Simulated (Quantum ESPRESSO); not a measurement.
## C (Diamond): phonons by level of theory

How much do the vibrations of C (Diamond) move from one level of theory to another?

Calculated with Quantum ESPRESSO 7.5; DFT LDA, scalar-relativistic, plane waves, PseudoDojo norm-conserving pseudopotentials.

The experiments to compare with:

For C, diamond cubic (pristine diamond, quoted literature value), “Creating two-dimensional solid helium via diamond lattice confinement” (2022, pmc:9553866) quotes earlier work: lattice constant a (cubic lattice constant a) 3.567 Å [literature experimental value quoted in the paper's theory part for comparison …].

For C, diamond (mosaic (100) single crystal grown by microwave plasma CVD with nitrogen addition, plasma-assisted polished area), “Damage-free highly efficient plasma-assisted polishing of a 20-mm square large mosaic single crystal diamond substrate” (2020, pmc:7655941) gives, by confocal micro-Raman, 532 nm excitation: Raman mode (first-order diamond Raman line (zone-centre optical phonon), average …) 1332.9 cm⁻¹ [average over several points on polished mosaic CVD crystal; slightly shifted and …].

Most raw output is cut from this account.

### 1. The starting structure

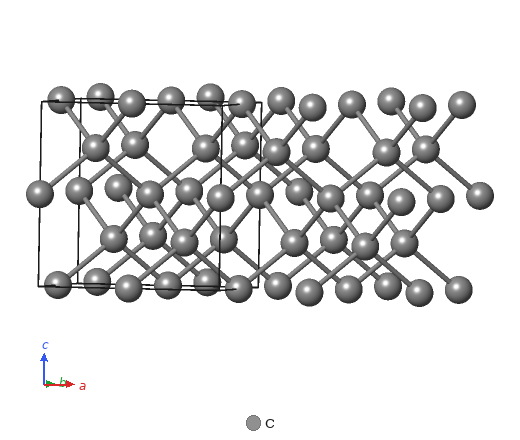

Start, viewed slightly off an axis; carbon grey. 2×2×1 cells are drawn. This picture shows the conventional cell, with its axes. Some periodic images of atoms are drawn too.

### 2. A first look

A cheap run with smearing and empty bands tells whether the crystal has a gap, which decides between fixed occupations and smearing later on.

The input, probe.in:

```
&control
   calculation = 'scf'
   prefix = 'x'
   outdir = './tmp'
   pseudo_dir = './pseudo'
   tprnfor = .true.
   tstress = .true.
   verbosity = 'high'
/
&system
   ibrav = 0
   nat = 2
   ntyp = 1
   ecutwfc = 82.0
   occupations = 'smearing'
   smearing = 'gaussian'
   degauss = 0.01
/
&electrons
   conv_thr = 1.0d-07
   mixing_beta = 0.7
   electron_maxstep = 100
/
ATOMIC_SPECIES
 C      12.0110  C.upf
CELL_PARAMETERS angstrom
     0.000000000    1.783370000    1.783370000
     1.783370000    0.000000000    1.783370000
     1.783370000    1.783370000    0.000000000
ATOMIC_POSITIONS crystal
 C      0.000000000   0.000000000   0.000000000
 C      0.250000000   0.250000000   0.250000000
K_POINTS automatic
 8 8 8 0 0 0
```

The run is started by

```
$ OMP_NUM_THREADS=1 mpirun -n 4 pw.x -nk 4 -in probe.in > probe.out
```

It took 2 s on 4 MPI ranks of Intel Xeon at 2.70GHz, shared host; 6.5 s of CPU time.

This step gave:

| Property | Result |
| --- | --- |
| volume per atom | 5.672 Å³ |
| pressure | -11.18 GPa |
| gap on the k-mesh | 4.141 eV |

A gap of 4.1 eV opens on this mesh, so the crystal is taken as an insulator; the start stands at -11 GPa.

### 3. Relaxation

The relaxation runs at a cutoff a fifth above that of the response, since stress converges more slowly with the basis than frequencies do. Forces and stress are brought to rest with tight thresholds.

The input, relax.in:

```
&control
   calculation = 'vc-relax'
   prefix = 'x'
   outdir = './tmp'
   pseudo_dir = './pseudo'
   tprnfor = .true.
   tstress = .true.
   forc_conv_thr = 2.0d-05
   etot_conv_thr = 1.0d-07
   nstep = 40
/
&system
   ibrav = 0
   nat = 2
   ntyp = 1
   ecutwfc = 98
   occupations = 'fixed'
   nbnd = 6
/
&electrons
   conv_thr = 1.0d-11
   mixing_beta = 0.7
   electron_maxstep = 100
/
&ions
/
&cell
   press_conv_thr = 0.2
/
ATOMIC_SPECIES
 C      12.0110  C.upf
CELL_PARAMETERS angstrom
     0.000000000    1.783370000    1.783370000
     1.783370000    0.000000000    1.783370000
     1.783370000    1.783370000    0.000000000
ATOMIC_POSITIONS crystal
 C      0.000000000   0.000000000   0.000000000
 C      0.250000000   0.250000000   0.250000000
K_POINTS automatic
 10 10 10 0 0 0
```

The run is started by

```
$ OMP_NUM_THREADS=1 mpirun -n 4 pw.x -nk 4 -in relax.in > relax.out
```

Run time: 7.8 s. Hardware: 4 MPI ranks; 30 s of CPU time.

Step by step:

```csv
step,energy less that of the first step (eV),largest force (eV/Å),pressure (GPa),volume (Å³)
1,0.0000,0.0000,-10.98,11.34
2,0.0069,0.0000,15.68,10.72
3,-0.0097,0.0000,-0.20,11.07
4,-0.0097,0.0000,0.01,11.07
5,-0.0097,0.0000,-0.01,11.07
6,-0.0097,0.0000,-0.01,11.07
```

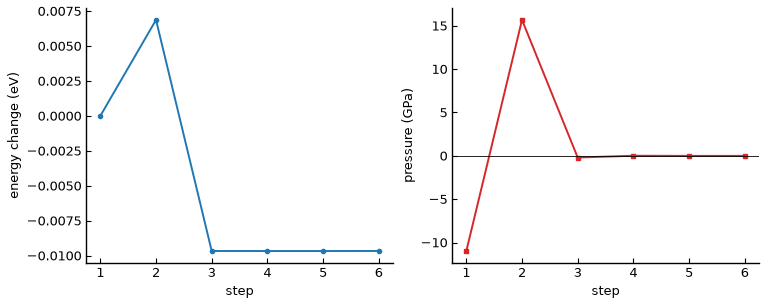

Energy and pressure along the relaxation.

```csv
"conventional cell, symmetrised",before,after,change
a (Å),3.567,3.538,-0.8 %
b (Å),3.567,3.538,-0.8 %
c (Å),3.567,3.538,-0.8 %
volume (Å³/atom),5.67,5.53,-2.4 %
```

Final coordinates:

```cif
data_structure
_symmetry_space_group_name_H-M 'P 1'
_symmetry_Int_Tables_number 1
_cell_length_a 2.5014
_cell_length_b 2.5014
_cell_length_c 2.5014
_cell_angle_alpha 60.000
_cell_angle_beta 60.000
_cell_angle_gamma 60.000
_cell_volume 11.07
loop_
_atom_site_label
_atom_site_type_symbol
_atom_site_fract_x
_atom_site_fract_y
_atom_site_fract_z
_atom_site_occupancy
C1 C 0.00000 0.00000 0.00000 1
C2 C 0.25000 0.25000 0.25000 1
```

The last row of the table of steps is pw.x's closing run on a basis chosen anew for the final cell, so its energy can jump.

Numbers from this step:

```yaml
volume_per_atom: 5.534 Å³
pressure: -0.007000 GPa
gap_on_the_k_mesh: 4.239 eV
```

The volume changes by -2.4 % from the cell with which this run began.

### 4. Ground state

The response is built on this ground state, so it is converged far tighter than an energy would need. With a gap, occupations are fixed, which also allows the response to an electric field.

The input, scf.in:

```
&control
   calculation = 'scf'
   prefix = 'x'
   outdir = './tmp'
   pseudo_dir = './pseudo'
   tprnfor = .true.
   tstress = .true.
/
&system
   ibrav = 0
   nat = 2
   ntyp = 1
   ecutwfc = 82.0
   occupations = 'fixed'
   nbnd = 6
/
&electrons
   conv_thr = 1.0d-12
   mixing_beta = 0.7
   electron_maxstep = 100
/
ATOMIC_SPECIES
 C      12.0110  C.upf
CELL_PARAMETERS angstrom
     0.000000000    1.768755643    1.768755643
     1.768755643    0.000000000    1.768755643
     1.768755643    1.768755643    0.000000000
ATOMIC_POSITIONS crystal
 C      0.000000000   0.000000000   0.000000000
 C      0.250000000   0.250000000   0.250000000
K_POINTS automatic
 10 10 10 0 0 0
```

The run is started by

```
$ OMP_NUM_THREADS=1 mpirun -n 4 pw.x -nk 4 -in scf.in > scf.out
```

It took 2.9 s on 4 MPI ranks.

This step gave:

| Property | Result |
| --- | --- |
| pressure | -0.2410 GPa |

The cell stands at -0.24 GPa, close enough for stiff modes, while soft ones can move.

### 5. Zone-centre response

At q = 0 one unit cell holds all displacements; symmetry groups them into irreducible representations that are solved one by one. The response to a field gives ε∞ and the Born charges, which polar modes need.

The input, ph.in:

```
phonons
&inputph
   prefix = 'x'
   outdir = './tmp'
   fildyn = 'g.dyn'
   tr2_ph = 1.0d-18
   epsil = .true.
/
0.000000000000 0.000000000000 0.000000000000
```

The run is started by

```
$ OMP_NUM_THREADS=1 mpirun -n 4 ph.x -nk 4 -in ph.in > ph.out
```

Elapsed: 18 s, on 4 MPI ranks.

Read from the output:

| Quantity | Value |
| --- | --- |
| miss of the charge sum rule | 0.00242 e |
| largest acoustic frequency at the zone centre before the sum rule | -1.05 cm⁻¹ |
| highest optical zone-centre mode (no LO-TO term) | 1322 cm⁻¹ |
| lowest optical zone-centre mode | 1322 cm⁻¹ |
| mean high-frequency dielectric constant | 5.715 |

Born charge (rows field, columns displacement), before the sum rule (e), principal values of the symmetric part by kind of site:

```csv
atom,atoms with these values,low,middle,high,mean
C1,2,-0.0012,-0.0012,-0.0012,-0.0012
```

In full for C1:

```
-0.0012  0.0000  0.0000
 0.0000 -0.0012  0.0000
 0.0000  0.0000 -0.0012
```

High-frequency dielectric tensor:

```
5.71 0.00 0.00
0.00 5.71 0.00
0.00 0.00 5.71
```

The acoustic modes at Γ come out as far as 1.1 cm⁻¹ from zero, where they should vanish, a small numerical error; the Born charges miss their sum rule by 0.0024 e, which is good.

### 6. Modes with the sum rule

A rigid shift of the crystal must cost nothing, but grids and finite bases break this; the acoustic sum rule is imposed before the matrix is diagonalised again.

The input, dynmat.in:

```
&input
   fildyn = 'g.dyn'
   asr = 'simple'
   fileig = 'dynmat.eig'
   lperm = .true.
/
```

The run is started by

```
$ dynmat.x -in dynmat.in > dynmat.out
```

It took 0.7 s on 1 thread.

Unit eigenvectors of the mass-weighted matrix after the sum rule; no LO-TO term. Modes at Γ:

```csv
mode,frequency (cm⁻¹),symmetry
1,0.0,acoustic
2,0.0,acoustic
3,0.0,acoustic
4,1322.0,T2g
5,1322.0,T2g
6,1322.0,T2g
```

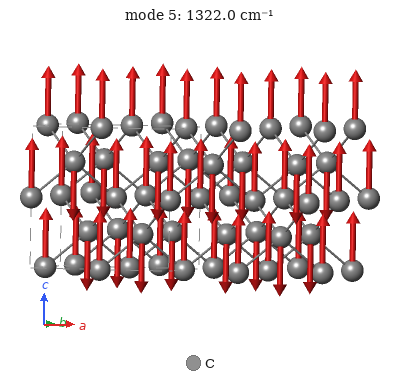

Displacement patterns of mode 5 at Γ; arrows are exaggerated. 2×2×1 conventional cells are drawn. Some periodic images of atoms are drawn too.

The rule moves no optical mode by more than 0.1 cm⁻¹.

### 7. Relaxation, PBE, PseudoDojo NC

Each level has its own equilibrium cell, and frequencies belong to that cell.

The potential files change with the level, under the same file names as before.

This step: DFT PBE, scalar-relativistic, plane waves, PseudoDojo norm-conserving pseudopotentials (Quantum ESPRESSO 7.5).

relax.in: that of step 3 with these lines changed.

```diff
@@ -32,5 +32,5 @@
 CELL_PARAMETERS angstrom
-     0.000000000    1.783370000    1.783370000
-     1.783370000    0.000000000    1.783370000
-     1.783370000    1.783370000    0.000000000
+     0.000000000    1.768755643    1.768755643
+     1.768755643    0.000000000    1.768755643
+     1.768755643    1.768755643    0.000000000
 ATOMIC_POSITIONS crystal
```

The run is started by

```
$ OMP_NUM_THREADS=1 mpirun -n 4 pw.x -nk 4 -in relax.in > relax.out
```

It took 8.8 s on 4 MPI ranks; 33 s of CPU time.

Relaxation path:

```csv
step,energy less that of the first step (eV),largest force (eV/Å),pressure (GPa),volume (Å³)
1,0.0000,0.0000,13.43,11.07
2,0.0085,0.0000,-15.42,11.84
3,-0.0135,0.0000,-0.27,11.40
4,-0.0135,0.0000,-0.01,11.40
5,-0.0135,0.0000,0.01,11.40
6,-0.0135,0.0000,0.01,11.40
```

```csv
"conventional cell, symmetrised",before,after,change
a (Å),3.538,3.572,+1.0 %
b (Å),3.538,3.572,+1.0 %
c (Å),3.538,3.572,+1.0 %
volume (Å³/atom),5.53,5.70,+3.0 %
```

The relaxed structure:

```
C
1.0
     0.00000    1.78616    1.78616
     1.78616    0.00000    1.78616
     1.78616    1.78616    0.00000
C
2
Cartesian
  0.0000 0.0000 0.0000
  0.8931 0.8931 0.8931
```

This step gave:

```yaml
volume_per_atom: 5.699 Å³
pressure: 0.01200 GPa
gap_on_the_k_mesh: 4.218 eV
```

The volume changes by +3.0 % from the cell with which this run began.

### 8. Ground state, PBE, PseudoDojo NC

scf.in: that of step 4 with these lines changed.

```diff
@@ -24,5 +24,5 @@
 CELL_PARAMETERS angstrom
-     0.000000000    1.768755643    1.768755643
-     1.768755643    0.000000000    1.768755643
-     1.768755643    1.768755643    0.000000000
+     0.000000000    1.786162925    1.786162925
+     1.786162925    0.000000000    1.786162925
+     1.786162925    1.786162925    0.000000000
 ATOMIC_POSITIONS crystal
```

The run is started by

```
$ OMP_NUM_THREADS=1 mpirun -n 4 pw.x -nk 4 -in scf.in > scf.out
```

Run time: 3.3 s. Hardware: 4 MPI ranks.

This step gave:

| Item | Value |
| --- | --- |
| pressure | -0.2000 GPa |

### 9. Linear response at Γ, PBE, PseudoDojo NC

It starts from a fresh copy of the ground state of step 8.

ph.in is that of step 5.

The run is started by

```
$ OMP_NUM_THREADS=1 mpirun -n 4 ph.x -nk 4 -in ph.in > ph.out
```

Wall time 22 s (4 MPI ranks); 84 s of CPU time.

This step gave:

```yaml
miss_of_the_charge_sum_rule: 0.0025 e
largest_acoustic_frequency_at_the_zone_centre_before_the_sum_rule: -0.93 cm⁻¹
highest_optical_zone_centre_mode_no_lo_to_term: 1290 cm⁻¹
lowest_optical_zone_centre_mode: 1290 cm⁻¹
mean_high_frequency_dielectric_constant: 5.785
```

Born charge (rows field, columns displacement), before the sum rule (e), principal values of the symmetric part by kind of site:

```csv
atom,atoms with these values,low,middle,high,mean
C1,2,-0.0012,-0.0012,-0.0012,-0.0012
```

In full for C1:

```
-0.0012  0.0000  0.0000
 0.0000 -0.0012  0.0000
 0.0000  0.0000 -0.0012
```

The acoustic modes at Γ come out as far as 0.9 cm⁻¹ from zero, where they should vanish, a small numerical error; the Born charges miss their sum rule by 0.0025 e, which is good.

### 10. Modes with the sum rule, PBE, PseudoDojo NC

dynmat.in is that of step 6.

The run is started by

```
$ dynmat.x -in dynmat.in > dynmat.out
```

Run time: 0.7 s. Hardware: 1 thread.

Unit eigenvectors of the mass-weighted matrix after the sum rule; no LO-TO term. Modes at Γ:

```csv
mode,frequency (cm⁻¹),symmetry
1,0.0,acoustic
2,0.0,acoustic
3,0.0,acoustic
4,1290.3,T2g
5,1290.3,T2g
6,1290.3,T2g
```

With PBE and PseudoDojo NC the highest optical mode lies at 1290 cm⁻¹, -2.4 % from the first level, in a cell 3.0 % larger.

### 11. Check by a frozen phonon, PBE, PseudoDojo NC

The atoms are moved along one mode, by 0.015 Å at most in any Cartesian component, and the restoring forces give its frequency without the response code: a check of the response kernel of this functional.

The input, frozen.in:

```
&control
   calculation = 'scf'
   prefix = 'x'
   outdir = './tmp'
   pseudo_dir = './pseudo'
   tprnfor = .true.
/
&system
   ibrav = 0
   nat = 2
   ntyp = 1
   ecutwfc = 82.0
   occupations = 'fixed'
   nbnd = 6
/
&electrons
   conv_thr = 1.0d-11
   mixing_beta = 0.7
   electron_maxstep = 100
/
ATOMIC_SPECIES
 C      12.0110  C.upf
CELL_PARAMETERS angstrom
     0.000000000    1.786162925    1.786162925
     1.786162925    0.000000000    1.786162925
     1.786162925    1.786162925    0.000000000
ATOMIC_POSITIONS crystal
 C     -0.004198945   0.004198945   0.004198945
 C      0.254198945   0.245801055   0.245801055
K_POINTS automatic
 10 10 10 0 0 0
```

The run is started by

```
$ OMP_NUM_THREADS=1 mpirun -n 4 pw.x -nk 4 -in frozen.in > frozen.out
```

Elapsed: 5.8 s, on 4 MPI ranks.

Read from the output:

```yaml
gap_on_the_k_mesh: 3.741 eV
frequency_from_the_forces: 1289 cm⁻¹
frequency_from_linear_response: 1290 cm⁻¹
```

The forces give 1289.0 cm⁻¹ against 1290.3 cm⁻¹ from linear response after the sum rule.

### 12. Relaxing the cell and atoms, PBEsol, PseudoDojo NC

The potential files change with the level, under the same file names as before.

This step: DFT PBEsol, scalar-relativistic, plane waves, PseudoDojo norm-conserving pseudopotentials (Quantum ESPRESSO 7.5).

relax.in is that of step 7.

The run is started by

```
$ OMP_NUM_THREADS=1 mpirun -n 4 pw.x -nk 4 -in relax.in > relax.out
```

It took 8.2 s on 4 MPI ranks.

Step by step:

```csv
step,energy less that of the first step (eV),largest force (eV/Å),pressure (GPa),volume (Å³)
1,0.0000,0.0000,8.18,11.07
2,0.0039,0.0000,-10.23,11.54
3,-0.0050,0.0000,-0.10,11.27
4,-0.0050,0.0000,0.00,11.26
5,-0.0050,0.0000,0.00,11.26
```

```csv
"conventional cell, symmetrised",before,after,change
a (Å),3.538,3.558,+0.6 %
b (Å),3.538,3.558,+0.6 %
c (Å),3.538,3.558,+0.6 %
volume (Å³/atom),5.53,5.63,+1.8 %
```

Final coordinates:

```cif
data_structure
_symmetry_space_group_name_H-M 'P 1'
_symmetry_Int_Tables_number 1
_cell_length_a 2.5162
_cell_length_b 2.5162
_cell_length_c 2.5162
_cell_angle_alpha 60.000
_cell_angle_beta 60.000
_cell_angle_gamma 60.000
_cell_volume 11.26
loop_
_atom_site_label
_atom_site_type_symbol
_atom_site_fract_x
_atom_site_fract_y
_atom_site_fract_z
_atom_site_occupancy
C1 C 0.00000 0.00000 0.00000 1
C2 C 0.25000 0.25000 0.25000 1
```

Numbers from this step:

| Property | Result |
| --- | --- |
| volume per atom | 5.632 Å³ |
| pressure | -0.004 GPa |
| gap on the k-mesh | 4.093 eV |

The volume changes by +1.8 % from the cell with which this run began.

(Part 1 of 2 ends here.)

[Host names and launcher messages were left out of these logs when they were recorded.]

[Logs are printed without paths, hosts, clocks, repeated set-up lines and the standing remarks that a program may print on its own settings, such as how far it seeks lower states.]

[Hosts, paths, dates, database ids (printed as entryN), source tags and the programs' standing remarks are cut or masked in the printed files.]
